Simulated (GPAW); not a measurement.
# How little is enough? Convergence of the optics of TiO2 (Anatase)

Aim: the k-mesh of the sum at mesh points that the static response and the spectrum of TiO2 (Anatase) need.

Program: GPAW 26.7.0. Level of theory: DFT, PBE, plane-wave PAW (GPAW data sets), scalar-relativistic, RPA, optical limit. Results are calculated unless marked as measured.

## 1. The structure

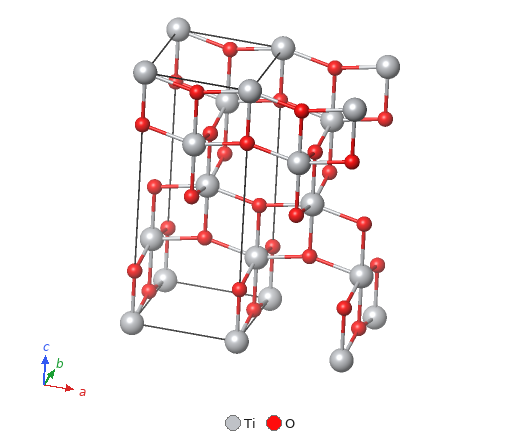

The starting structure, seen from a free direction (titanium light grey, oxygen red). 2×1×1 cells are drawn. This picture shows the conventional cell, with its axes. Some periodic images of atoms are drawn too.

## 2. Ground state

First the ground state: is it a metal or has it a gap?

Contents of gs.py:

```python
from ase import Atoms
from ase.dft.bandgap import bandgap
from gpaw import GPAW, PW, FermiDirac

atoms = Atoms(['Ti', 'Ti', 'O', 'O', 'O', 'O'],
              cell=[[-1.892100000000, 1.892100000000, 4.757300000000],
                    [1.892100000000, -1.892100000000, 4.757300000000],
                    [1.892100000000, 1.892100000000, -4.757300000000]],
              scaled_positions=[[0.750000000000, 0.250000000000, 0.500000000000],
                                [0.000000000000, 0.000000000000, 0.000000000000],
                                [0.791900000000, 0.791900000000, 0.000000000000],
                                [0.541900000000, 0.041900000000, 0.500000000000],
                                [0.958100000000, 0.458100000000, 0.500000000000],
                                [0.208100000000, 0.208100000000, 0.000000000000]],
              pbc=[True, True, True])
atoms.calc = GPAW(mode=PW(550), xc='PBE', kpts={'size': (9, 9, 9), 'gamma': True},
                  occupations=FermiDirac(0.05), maxiter=150, txt='gs.txt')
print('energy (eV)', atoms.get_potential_energy())
print('Fermi level (eV)', atoms.calc.get_fermi_level())
print('valence electrons', atoms.calc.get_number_of_electrons())
print('gap (eV)', bandgap(atoms.calc, output=None)[0])
print('direct gap (eV)', bandgap(atoms.calc, direct=True, output=None)[0])
atoms.calc.write('gs.gpw')
```

Launch:

```sh
> OMP_NUM_THREADS=1 python gs.py
```

Numbers of over 12 decimals in the logs are rounded to 6 here.

The program printed:

```text
__  _  _
 | _ |_)|_||  |
 |__||  | ||/\| - 26.7.0

Versions:
  Python: 3.12.14
  ASE:    3.29.0
  Numpy:  2.5.5
  Scipy:  1.18.1
  Libxc:  7.0.0

Input parameters:
  mode=PW(ecut=550.0),
  kpts=MonkhorstPack(size=(9, 9, 9), gamma=True),
  maxiter=150,
  occupations=Occupations(name='fermi-dirac', width=0.05, fixmagmom=False),
  xc=XC(name='PBE')

Diagonalizing LCAO Hamiltonian
Converting LCAO to pw mode

       O

[...]
|         31 |         9.477 |     0.000 |
|         32 |        10.491 |     0.000 |

Gap: 2.128 eV
Transition (v -> c):
  (s=0, k=34, n=23, [0.44, -0.44, 0.00]) -> (s=0, k=0, n=24, [0.00, 0.00, 0.00])
Direct/indirect transitions are different
Direct gap: 2.478 eV
Transition at: (s=0, k=13, n=23, [0.22, 0.22, -0.22])

--- standard output ---
energy (eV) -51.563944
Fermi level (eV) 5.149980
valence electrons 48.0
gap (eV) 2.128130
direct gap (eV) 2.477807
[key lines of the parts left out:]
Converged in 11 steps
Free energy:     -51.563944
dipole moment: (-26.576938, -6.877834, 11.372162)  # |e|*Ang
```

The job ended after 3.2 min (1 thread of Arm Neoverse V1, shared host; peak memory 0.29 GiB).

There is a gap, 2.13 eV on this mesh (points off the mesh can give less), so no carriers' term is needed.

## 3. Bands on a coarser mesh, 5×5×5

The response needs many more empty bands than the density does.

Contents of nscf.py:

```python
from ase.dft.bandgap import bandgap
from gpaw import GPAW, FermiDirac

calc = GPAW('gs.gpw').fixed_density(kpts={'size': (5, 5, 5), 'gamma': True}, nbands=68, convergence={'bands': 62},
                                    occupations=FermiDirac(0.001), txt='nscf.txt')
print('gap (eV)', bandgap(calc, output=None)[0])
print('direct gap (eV)', bandgap(calc, direct=True, output=None)[0])
print('top band over the Fermi level (eV)', min(calc.get_eigenvalues(kpt=k)[61] for k in range(len(calc.get_ibz_k_points()))) - calc.get_fermi_level())
calc.write('full.gpw', mode='all')
```

Launch:

```sh
> OMP_NUM_THREADS=1 python nscf.py
```

The program printed:

```text
Diagonalizing LCAO Hamiltonian
Converting LCAO to pw mode
convergence criteria:
- Maximum integral of absolute [eigenst]ate change: 4e-08 eV^2 / valence electron
maximum number of iterations: 150

SCF iterations
|iter     |      energy | eigst |  dens |
|iter:   1||             | +3.03 |       |
|iter:   2||             | +1.81 |       |
|iter:   3||             | +0.54 |       |
[...]
|iter:  14||             | -6.92 |       |
|iter:  15||             | -7.33 |       |
|iter:  16||             | -7.65c|       |
SCF steps: 16
  __  _  _
 | _ |_)|_||  |
 |__||  | ||/\| - 26.7.0

Versions:
  Python: 3.12.14
  ASE:    3.29.0
  Numpy:  2.5.5
  Scipy:  1.18.1
  Libxc:  7.0.0

Input parameters:
  mode=PW(ecut=550.0),
  convergence={'bands': 62},
  gpts=array([30, 30, 30]),
  kpts=MonkhorstPack(size=(5, 5, 5), gamma=True),
  maxiter=150,
  nbands=68,
  occupations=Occupations(name='fermi-dirac', width=0.001, fixmagmom=False),
  parallel={},
  xc=XC(name='PBE')

--- standard output ---
gap (eV) 2.144881
direct gap (eV) 2.485086
top band over the Fermi level (eV) 31.863633
```

Elapsed: 1.8 min, on 1 thread; peak memory 0.26 GiB.

## 4. Spectrum

A change of the response mesh tests the sum over the zone.

Contents of df.py:

```python
from gpaw.response.df import DielectricFunction

df = DielectricFunction('full.gpw', frequencies={'type': 'nonlinear', 'domega0': 0.03, 'omega2': 8},
                        ecut=70,
                        eta=0.12,
                        nbands=62,
                        txt='df.txt')
for direction in ['x']:
    df.get_dielectric_function(xc='RPA', direction=direction, filename=f'df_{direction}.csv')
```

Launch:

```sh
> OMP_NUM_THREADS=1 python df.py
```

The program printed:

```text
Using integrator: PointIntegrator
NonLinearFrequencyDescriptor(from 0.000 to 91.912 eV, 533 points)
Nonperiodic BCs:  [False False False]
Using integrator: PointIntegrator
NonLinearFrequencyDescriptor(from 0.000 to 91.912 eV, 533 points)
Nonperiodic BCs:  [False False False]

Calculating chi0 body with:
    Ground state adapter containing:
    Number of spins: 1
    Number of kpoints: 125
    Number of irreducible kpoints: 18
    Number of completely occupied states: 24
    Number of partially occupied states: 24

    Linear response parametrization:
    q_c: [0.0, 0.0, 0.0]
[...]
Calculating chi0 optical extensions with:
    Ground state adapter containing:
    Number of spins: 1
    Number of kpoints: 125
    Number of irreducible kpoints: 18
    Number of completely occupied states: 24
    Number of partially occupied states: 24

    Linear response parametrization:
    Number of frequency points: 533
    Planewave cutoff: 70.0
    Number of bands: 62
    Number of planewaves: 103
    Broadening (eta): 0.12
Integrating chi0 head and wings.

Symmetries of q_c:
    Direct symmetries (Uq -> q): 8
    Indirect symmetries (TUq -> q): 8
In total 16 allowed symmetries.

18 groups of equivalent kpoints. 85.6% reduction.

Integral kind: spectral function wings
```

Wall time 24 s (1 thread); peak memory 0.51 GiB.

The Im ε, E ∥ x has structure finer than the step of the table below, so its rows give means over 0.5 eV, whole bins alone (the curve runs from 0 to 14.0 eV). Peaks (eV: height): 2.55: 2.82, 4.20: 8.91, 4.93: 8.13, 6.44: 6.48, 6.87: 7.37, 8.77: 4.19.

Sum at mesh points, not converged in k; values under the direct gap are tails of Lorentzian lines. The Im ε, E ∥ x by photon energy; means over each step:

```
photon energy (eV)  Im ε, E ∥ x
               0.5       0.0284
               1.0       0.0647
               1.5        0.128
               2.0        0.339
               2.5         1.94
               3.0         1.76
               3.5         5.48
               4.0         7.50
               4.5         6.56
               5.0         7.47
               5.5         5.95
               6.0         3.99
               6.5         5.35
               7.0         5.82
               7.5         4.03
               8.0         3.24
               8.5         3.22
               9.0         3.75
               9.5         1.56
              10.0         1.34
              10.5         1.25
              11.0         1.11
              11.5         1.01
              12.0        0.968
              12.5         1.01
              13.0        0.795
              13.5        0.817
```

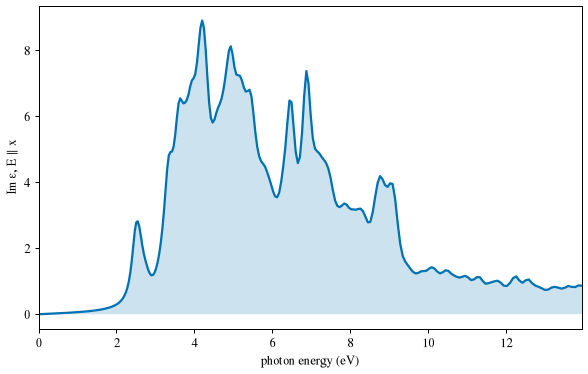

Im ε, E ∥ x against photon energy.

## 5. K-mesh of the sum at mesh points

A plain sum over mesh points converges slowly, because sharp features of the joint density of states are sampled at few places.

df.py is that of step 4.

Each run of this series follows a band step on its own mesh, and only the first axis is run.

```
k-mesh of the sum at mesh points  electronic dielectric constant ε∞ along x  against the last (%)  curve against the last (%)     time  memory (GiB)
                           5×5×5                                      6.075                 +1.13                        13.8  2.2 min          0.51
                           6×6×6                                       6.01                 +0.05                        13.2  3.6 min          0.52
                           7×7×7                                      6.006                 -0.01                        11.5  4.7 min          0.52
                           9×9×9                                      6.008                 +0.02                         5.4  8.9 min          0.53
                        10×10×10                                      6.007                 +0.00                         0.0   12 min          0.53
```

The curve's departure is the area between Im ε of a run and of the last, over the area under the last, as far as both reach. Times are for 1 thread of Arm Neoverse V1, shared host, the bands' step included.

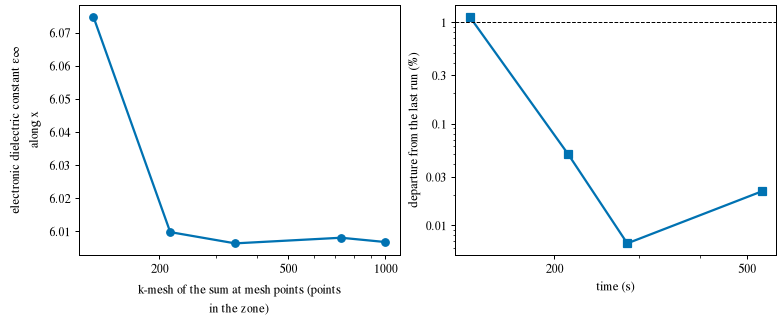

The result against the k-mesh of the sum at mesh points, and its departure from the last run against time; the dashed line marks 1 %.

The Im ε has structure finer than the step of the table below, so its rows give means over 1 eV, whole bins alone (the curve runs from 0 to 14.0 eV). Peaks (eV: height): 5×5×5 2.5: 2.82, 4.2: 8.91, 4.9: 8.13, 6.4: 6.48, 6.9: 7.37, 8.8: 4.19; 7×7×7 3.9: 7.76, 4.6: 7.75, 6.9: 6.09, 8.0: 5.65; 10×10×10 4.2: 8.02, 5.0: 8.01, 7.4: 6.20.

The runs together. The Im ε by photon energy; means over each step:

```
photon energy (eV)   5×5×5   7×7×7  10×10×10
                 1  0.0677  0.0626    0.0619
                 2   0.600   0.409     0.335
                 3    2.64    2.63      2.73
                 4    7.01    6.98      7.09
                 5    7.00    7.00      6.94
                 6    4.67    4.48      4.32
                 7    5.34    5.01      5.42
                 8    3.25    4.45      3.88
                 9    3.19    2.21      2.55
                10    1.32    1.64      1.54
                11    1.12    1.04      1.08
                12   0.984    1.03      1.01
                13   0.844   0.833     0.841
```

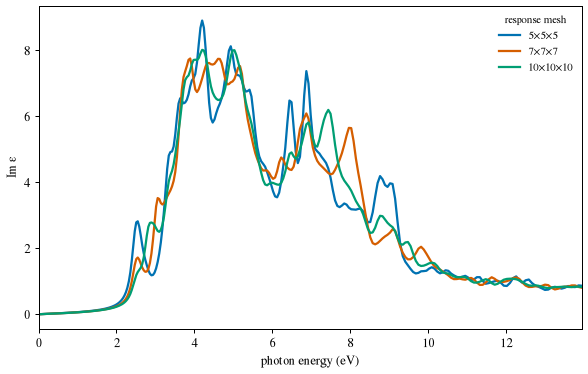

Im ε against photon energy.

From 6×6×6 on, the result stays within 1 % of the last run, at 29 % of its time. The curve still moves by 5 % between the last two runs.

## 6. Summary of results

```json
{"k-mesh of the sum at mesh points": "6×6×6 (6.010, 3.6 min)"}
```

**Reading.** Settings that hold the static response within 1 %: k-mesh of the sum at mesh points: 6×6×6. The cheapest run is off by 1.1 %. The other settings weren't varied here. Convergence concerns the numerics only. Excitons and phonon-assisted transitions are missing; PBE gaps are as a rule too small, which pulls the onset down and ε∞ up. In this version of GPAW the matrix elements of the optical limit are incomplete, which can lower ε − 1 by up to a tenth where first-row anions or d states rule, and shift it by more in d metals. In the base run the sum runs over mesh points 0.47 Å⁻¹ apart with no interpolation, so peaks are partly noise of the mesh and static values carry its error. Besides steps told in other documents, this task had 2 steps that ran out of time; those not told in a step above aren't shown.

[Machine, clock and banner lines and Python warnings are left out of the logs.]

[Logs are printed without paths, hosts, clocks, repeated set-up lines and the standing remarks that a program may print on its own settings, such as how far it seeks lower states.]

[Hosts, paths, dates, database ids (printed as entryN), source tags and the programs' standing remarks are cut or masked in the printed files.]
